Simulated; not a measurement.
**Run report: InAs, single-point calculation**

System: InAs (4 atoms in the cell).
Method: DFT PBEsol, scalar-relativistic, plane waves, PAW, PAW set soft_1, no spin polarisation.

The structure derives from an entry of the Crystallography Open Database. Figures and captions count atoms from 1; the log counts them from 0 in places.

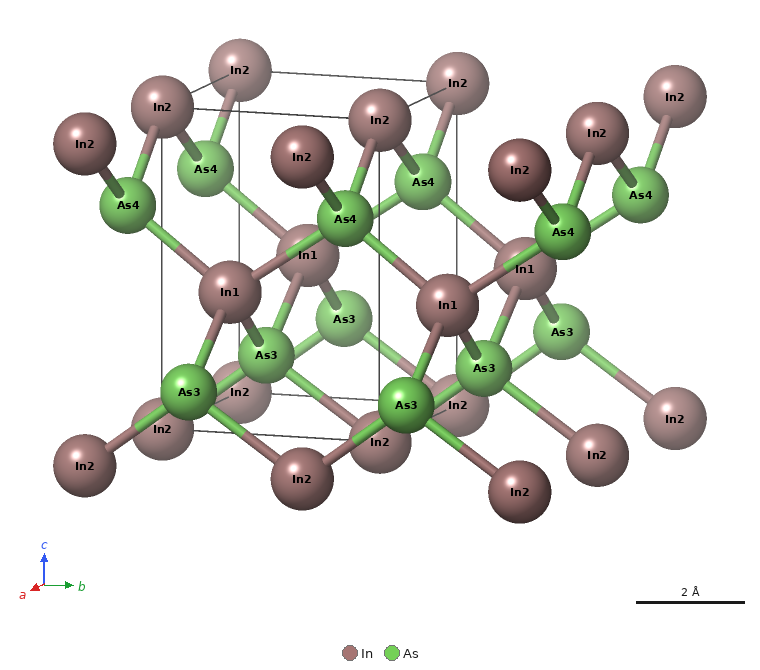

The structure as given in the input (ball-and-stick view of the cell of the calculation, repeated 2 × 2 × 1, seen slightly off an axis; atoms are numbered from 1 in the order of the input). An atom can appear more than once, as a periodic image.

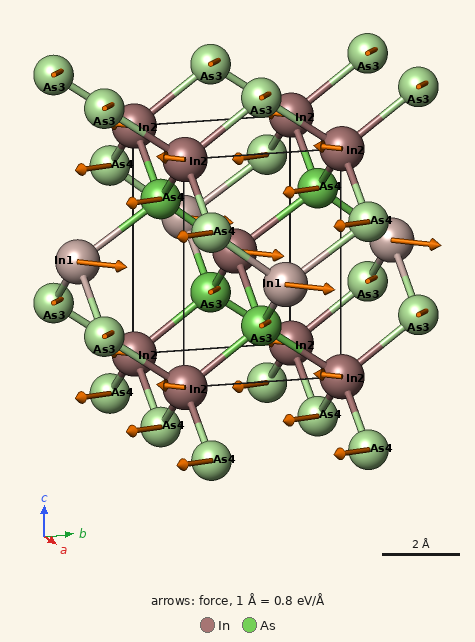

Forces on the atoms as orange arrows (ball-and-stick view of the cell of the calculation, seen slightly off an axis; neighbours outside the cell are drawn fainter; atoms are numbered from 1 in the order of the input). The largest act on In1 (1.17 eV/Å); As3, As4 (1.16 eV/Å); In2 (0.68 eV/Å). The geometry is not a stationary point of this energy.

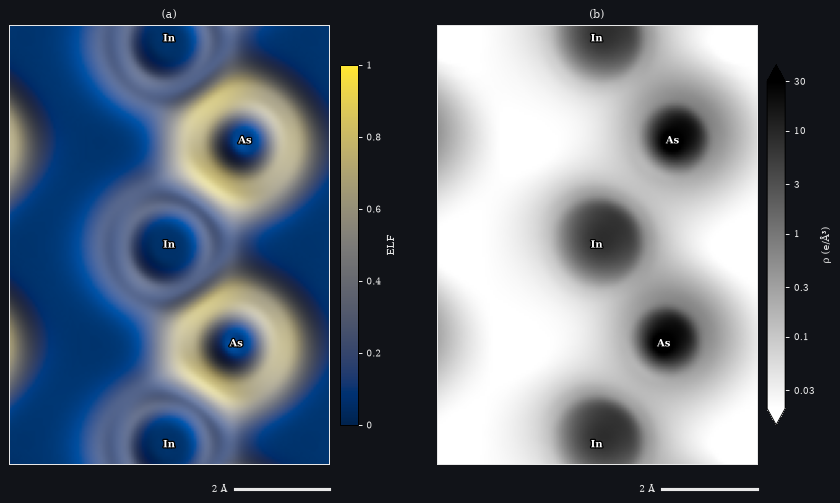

(a) ELF; (b) valence electron density on the (011) plane of the conventional cell. The section cuts through In and As sites. In–As (2.54 Å): ρ at the midpoint is about 0.47 e/Å³; the ELF is about 0.55 at the midpoint. Away from the nuclei the density in this plane falls to 0.01 e/Å³ at its lowest. The fields are those of the smooth PAW valence density.

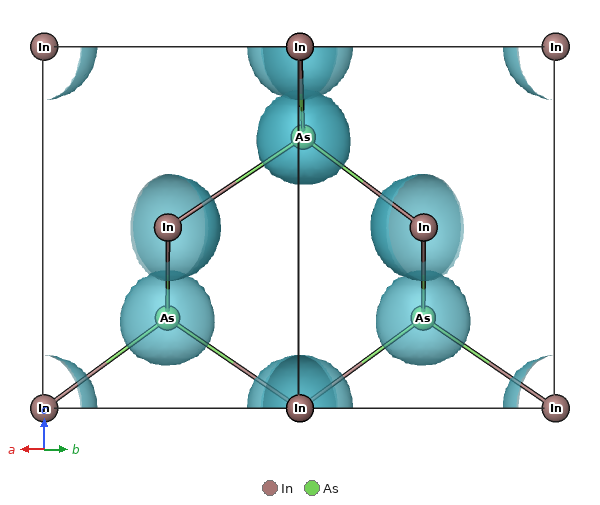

Isosurface of the valence pseudo-density at 0.8 e/Å³ (cyan), seen along [110]. Sticks mark near contacts. The outline is the cell set on symmetry axes. At this value the density breaks into separate islands; it holds about 70 % of the electrons treated as valence (semicore included). It is pinched off along the In–As (2.54 Å) and In–As (2.70 Å) contacts. On the grid the lowest density along these lines, outside the cores, is 0.47 e/Å³ (In–As, 2.54 Å) and 0.36 e/Å³ (In–As, 2.70 Å).

The input and output of the run follow.

**Input file**
```yaml
crystal:
  lattice:
    - [0.0, -3.043933535, -3.043933535]
    - [0.0, 3.043933535, -3.043933535]
    - [6.08786707, 0.0, 0.0]
  atoms:
    - { symbol: In, position: [0.4897322243, 0.4897322243, 0.5] }
    - { symbol: In, position: [0.0059803968, 0.0059803968, 0.0] }
    - { symbol: As, position: [0.0185615091, 0.4880089366, 0.25] }
    - { symbol: As, position: [0.4880089366, 0.0185615091, 0.75] }
basis:
  ecutwfc: 420
kpoints:
  mp_grid: { grid: [10, 10, 8] }
hamiltonian:
  xc: pbesol
  pseudopotentials: { kind: paw, paw: { folder: soft_1 } }
scf:
  occupations: { method: gaussian, width: 0.15 }
output:
  forces: true
  stress: true
  eigenvalues: true
  write_density: true
  write_potential: true
  elf: true
  volumetric_format: npy
```

Command:
```bash
dft run input.yaml --threads 2 --pin off --max-ram 4096MiB --backend cpu --events-out ev --progress --plain --runs-dir out
```

**What the program printed**
```
Warning: [file] the record states the generating functional pbe (its physics header spells it `PBE`), which answers neither for hamiltonian.xc's functional nor for the pbesol family's — results may be inconsistent (PPs are generated against a specific XC)
Warning: [file] the record states the generating functional pbe (its physics header spells it `PBE`), which answers neither for hamiltonian.xc's functional nor for the pbesol family's — results may be inconsistent (PPs are generated against a specific XC)
Engine: dft, aarch64-unknown-linux-gnu
Pseudopotentials: kind: paw
Pseudopotential: In, paw, valence charge 13, recommended cutoff 420 eV (normal), [file]
Pseudopotential: As, paw, valence charge 15, recommended cutoff 420 eV (normal), [file]
Functional definition: PBEsol
  exchange = pbesol_x
  correlation = pbesol_c
Crystal: 4 atoms, lattice volume = 112.815 Å³
Basis set: ecut = 420 eV, 2173 PW (Γ), exchange–correlation on 60×60×90 points (8 copies of the dense FFT grid, shifted against one another)
Bands: 34, of which v1, the nominal top of the filled ones, is band 28 counted from 1 (27 counted from 0)
Symmetry: 2 space group operations
Space group: C2 (ITA 5), of the structure as read, at distance tolerance 4.8e-5 Å
k-points: 227 of 800 (time reversal used)
Non-local potential: In, projectors of the file, l = 0: 2, l = 1: 2, l = 2: 2, l = 3: 1
Non-local potential: As, projectors of the file, l = 0: 2, l = 1: 2, l = 2: 3, l = 3: 1
PAW form: soft (Blöchl's): semilocal exchange-correlation on the pseudo side does not see the compensation charge
PAW frozen core: In, regenerated for the run's functional, and the local potential with it (the file was generated under x = pbe(κ = 0.804, μ = 0.2195149727645171), c = pbe(β = 0.06672455060314922))
PAW frozen core: As, regenerated for the run's functional, and the local potential with it (the file was generated under x = pbe(κ = 0.804, μ = 0.2195149727645171), c = pbe(β = 0.06672455060314922))
PAW one-centre angular grid: In, 590 points (default); XC on 64 Gauss nodes
PAW one-centre angular grid: As, 590 points (default); XC on 64 Gauss nodes
Initial density: superposition of atomic densities (chi_scale 0.1, normalization cell, long waves kept (reshape's long-wave potential 0.00 eV rms))
Initial wavefunctions: pseudopotential atomic-orbital guess
Functional: x = pbesol(κ = 0.804, μ = 0.12345679012345678), c = pbesol(β = 0.046)
SCF iter   1: F=—  HF=-20677.816626 eV  |F-HF|=—  |Δ(HF+E_count)|=         —  Δρ=2.83e-2  dr2=7.27e-1  ethr=3.10e-3  ⟨swp⟩=6.0  Hψ=31959  notcnv=0
preconditioner: auto → Resta (q_TF=auto, 2.428 Å⁻¹)  ε∞=3.3  [insulator: Δε(μ)=0.729 eV  Ē_g=13.889 eV  σ=0.150 eV  W_gap=0.72  n_scr=28 (ndim 8)  ℏωp=21.0 eV  f_vac=0.012  D(μ)=0.04/eV (n_scr^D=0)  ε∞_Penn≈3.3]
SCF iter   2: F=—  HF=-20677.688505 eV  |F-HF|=—  |Δ(HF+E_count)|=   1.28e-1  Δρ=1.63e-2  dr2=2.53e-1  ethr=1.30e-3  ⟨swp⟩=2.0  Hψ=10470  notcnv=0  defer=405
SCF iter   3: F=—  HF=-20677.632508 eV  |F-HF|=—  |Δ(HF+E_count)|=   5.60e-2  Δρ=1.73e-3  dr2=3.92e-3  ethr=4.52e-4  ⟨swp⟩=3.0  Hψ=14546  notcnv=0  defer=405
SCF iter   4: F=—  HF=-20677.634280 eV  |F-HF|=—  |Δ(HF+E_count)|=   1.77e-3  Δρ=5.96e-4  dr2=6.81e-4  ethr=7.00e-6  ⟨swp⟩=2.0  Hψ=10982  notcnv=0  defer=405
SCF iter   5: F=—  HF=-20677.634750 eV  |F-HF|=—  |Δ(HF+E_count)|=   4.70e-4  Δρ=1.48e-4  dr2=2.77e-5  ethr=1.22e-6  ⟨swp⟩=2.0  Hψ=11400  notcnv=0  defer=405
SCF iter   6: F=—  HF=-20677.634799 eV  |F-HF|=—  |Δ(HF+E_count)|=   4.88e-5  Δρ=3.39e-5  dr2=1.49e-6  ethr=4.94e-8  ⟨swp⟩=2.0  Hψ=13718  notcnv=0  defer=405
SCF iter   7: F=—  HF=-20677.634799 eV  |F-HF|=—  |Δ(HF+E_count)|=   1.84e-7  Δρ=1.78e-5  dr2=4.72e-7  ethr=2.65e-9  ⟨swp⟩=2.0  Hψ=13674  notcnv=0  defer=405
SCF iter   8: F=-20677.634799 eV  HF=-20677.634799 eV  |F-HF|=2.43e-8  |Δ(HF+E_count)|=   1.23e-8  Δρ=4.29e-6  dr2=2.03e-8  ethr=1.79e-10  ⟨swp⟩=11.3  Hψ=56587  notcnv=0
SCF 1 converged in 8 iterations: F = -20677.634799 eV  dr2 = 2.03e-8
  greatest PAW one-centre occupation: 0.999 electrons in one spin orbital (limit 2), on the As atom at site 3 (counted from 0), in its partial waves of l = 2
SCF converged after 8 iterations
Free energy (F): -20677.634799 eV
Harris-Foulkes:  -20677.634799 eV  (|F-HF|=2.43e-8)
Internal energy: -20677.634304 eV  (E = F + TS)
E sigma→0 (E₀):  -20677.634551 eV
Entropy (-TS):   -0.000495 eV (-0.124 meV/atom)
Fermi energy:    7.393363 eV
--- Per-component energies (eV) ---
  E_band       = -654.588061
  E_kinetic    = 633.544759
  E_local      = -7028.916393  (includes V_loc(G=0)·N_el)
  E_nonlocal   = -126.876683
  E_hartree    = 3488.045477
  E_xc         = -422.919005
  E_vxc        = -326.214943  (∫ρ·V_xc dr)
  E_paw        = -12219.005722  (= ΣΔE_a)
  E_vpaw       = -782.219895  (= ΣTr[D̂ρ^β])
  E_aug_tail   = 0.000246  (compensation charges beyond the density's cutoff)
  E_ewald      = -5003.911649
  E_core_change = 2.404667  (= ΣΔE_core)
  E_smearing   = -0.000495  (= −TS)
  E_closure    = 0.000000  (closes the sum)
  Σ components = -20677.634799   (vs F -20677.634799, Δ=0.00e0)
--- Forces (eV/Å), atoms counted from 1 ---
  atom   1  In     0.00000000     0.00000000    -1.17080853
  atom   2  In     0.00000000     0.00000000     0.68189598
  atom   3  As    -0.08910992     1.13185751     0.24445608
  atom   4  As     0.08910992    -1.13185751     0.24445608
  max |Σ_I F_I| component: 3.73e-7 eV/Å
--- Stress (GPa, compression-positive) ---
        0.881098      -0.737042       0.000000
       -0.737042       0.373354       0.000000
        0.000000       0.000000       0.483590
  P = ⅓ Tr σ = 0.5793 GPa (5.793 kbar)
--- Band table (eV; the first three rows and the last of 227) ---
  k-point 0: bands = ["-27.7420", "-27.7417", "-27.7373", "-27.7373", "-27.7281", "-27.7279", "-27.7247", "-27.7245", "-27.7227", "-27.7226", "-7.2480", "-7.0600", "-7.0537", "-7.0326", "-6.9804", "-6.9623", "-6.9587", "-6.9277", "-6.9224", "-6.9023", "-4.5064", "-2.5538", "1.4505", "4.9885", "5.0080", "6.8864", "7.2059", "7.2612", "7.3330", "8.7673", "9.2347", "11.0671", "11.1737", "11.1791"]
  k-point 1: bands = ["-27.7420", "-27.7417", "-27.7373", "-27.7373", "-27.7281", "-27.7279", "-27.7247", "-27.7245", "-27.7227", "-27.7226", "-7.2425", "-7.0706", "-7.0499", "-7.0302", "-6.9818", "-6.9619", "-6.9607", "-6.9269", "-6.9234", "-6.9029", "-4.4533", "-2.6741", "1.6289", "5.0379", "5.0664", "6.1563", "7.1064", "7.1228", "8.0181", "8.7969", "9.3133", "10.8706", "11.3625", "11.3917"]
  k-point 2: bands = ["-27.7420", "-27.7417", "-27.7373", "-27.7373", "-27.7281", "-27.7279", "-27.7247", "-27.7245", "-27.7227", "-27.7226", "-7.2264", "-7.0959", "-7.0420", "-7.0228", "-6.9873", "-6.9701", "-6.9567", "-6.9271", "-6.9242", "-6.9047", "-4.2974", "-2.9758", "2.1034", "5.0636", "5.2388", "5.4162", "6.7486", "6.7656", "8.8659", "8.9073", "9.5295", "10.4022", "11.9017", "11.9369"]
  k-point 226: bands = ["-27.7417", "-27.7416", "-27.7375", "-27.7375", "-27.7278", "-27.7276", "-27.7245", "-27.7243", "-27.7227", "-27.7227", "-7.2185", "-7.2145", "-7.0174", "-7.0154", "-6.9594", "-6.9575", "-6.9413", "-6.9355", "-6.9240", "-6.9105", "-2.5323", "-2.5207", "1.6188", "1.6211", "4.2927", "4.3497", "4.4931", "4.5687", "11.0473", "11.0806", "11.7388", "11.7480", "12.1204", "12.1291"]
```

**Results in brief**

- outcome: converged
- space group (tolerance 0.01 Å): C2 (5)
- electrons treated: 56
- free energy: −20677.6348 eV
- Fermi energy: 7.393 eV
- gap on the k-point mesh: 0.07 eV by band count, under the smearing
- pressure: 0.58 GPa
- largest force (length of the vector): 1.171 eV/Å
- hardware: 2 threads of Arm Neoverse N1, 98 GiB of memory available, shared host
- wall time: 1.7 min (CPU time 3.4 min)
- peak memory: 0.8 GiB

**Remarks**

Warnings of the run: the PAW datasets were made with another functional.
